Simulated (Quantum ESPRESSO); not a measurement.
# NaI: electronic free energy of the static lattice less the lowest against volume, fitted and tested on a withheld row

System: NaI, 1 Na and 1 I in the cell, space group Fm-3m. From the study “NaI (Fm-3m): phonons against volume”.

Method: DFT PBE, scalar-relativistic, plane waves, GBRV ultrasoft pseudopotentials (Quantum ESPRESSO 7.5). Settings shared by all rows: cutoff 45 Ry, 6×6×6 k-mesh, fixed occupations, SCF threshold 1.00e-12 Ry. The fitted bulk modulus rises from 13.1 to 17.4 GPa between 100 and 375 K while the crystal expands, which a sound fit does not give, so modulus and expansion are not to be trusted. The supercell is 7.8 Å across at its narrowest and was not tested against a larger one: only its own wavevectors are exact, and acoustic branches between them, with the entropy at low temperature, can be off.

Each row is one run; the cell is scaled evenly and the fractional positions agree within 0.0002.

The table, with one value held back (times on 4 MPI ranks of Intel Xeon Platinum 8375C at 2.90GHz (Ice Lake), shared host):

| volume (Å³/atom) | electronic free energy of the static lattice less the lowest (meV/atom) | time |
| --- | --- | --- |
| 34.173 | 0.775 | 5.8 s |
| 34.87 | 0.000 | 7.3 s |
| 35.567 | ? | 7.7 s |
| 36.265 | 2.308 | 6.8 s |
| 36.962 | 5.119 | 8.9 s |
| 37.834 | 9.905 | 6.9 s |

Choose a law, fit it, and give the withheld electronic free energy of the static lattice less the lowest (volume = 35.567 Å³/atom).

**Law.** Energy against volume follows the Birch–Murnaghan form, which is a polynomial in the Eulerian strain: second order (which fixes B′ at 4), a parabola in t = (V/36.265)^(−2/3) − 1. In symbols, E = c0 + c1 t + c2 t², with electronic free energy of the static lattice less the lowest in meV/atom.

**Fit.** Least squares on 5 rows gives c0 = 2.30907, c1 = -177.446 and c2 = 3443.02.

| volume (Å³/atom) | t | computed | fit | computed − fit |
| --- | --- | --- | --- | --- |
| 34.173 | 0.040406 | 0.775 | 0.7605 | 0.0145 |
| 34.87 | 0.026496 | 0.000 | 0.0246 | -0.0246 |
| 36.265 | 0 | 2.308 | 2.3091 | -0.0011 |
| 36.962 | -0.012611 | 5.119 | 5.0945 | 0.0245 |
| 37.834 | -0.027842 | 9.905 | 9.9184 | -0.0134 |

The slope vanishes at t = 0.02577, so the minimum lies at V = 36.265 × (1 + t)^(−3/2) = 34.91 Å³/atom. There B = V d²E/dV² = (4/9)(1 + t)² (d²E/dt²) / V = 14.8 GPa.

**Prediction.** At volume = 35.567 Å³/atom, t = 0.013041, so the law predicts 0.5806 meV/atom. The computed value is 0.564 meV/atom, 0.0166 below the prediction. The row lies between fitted rows, so this is an interpolation. The miss is about equal to the rms residual of the fit, 0.0179.

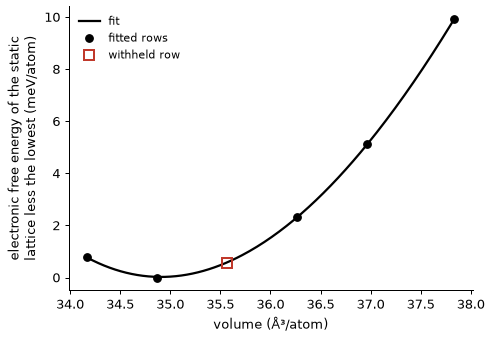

The rows, the fitted law and the withheld row.

[Hosts, paths, dates, database ids (printed as entryN), source tags and the programs' standing remarks are cut or masked in the printed files.]

[A step with changed settings may run another functional than the one named; its input shows which.]
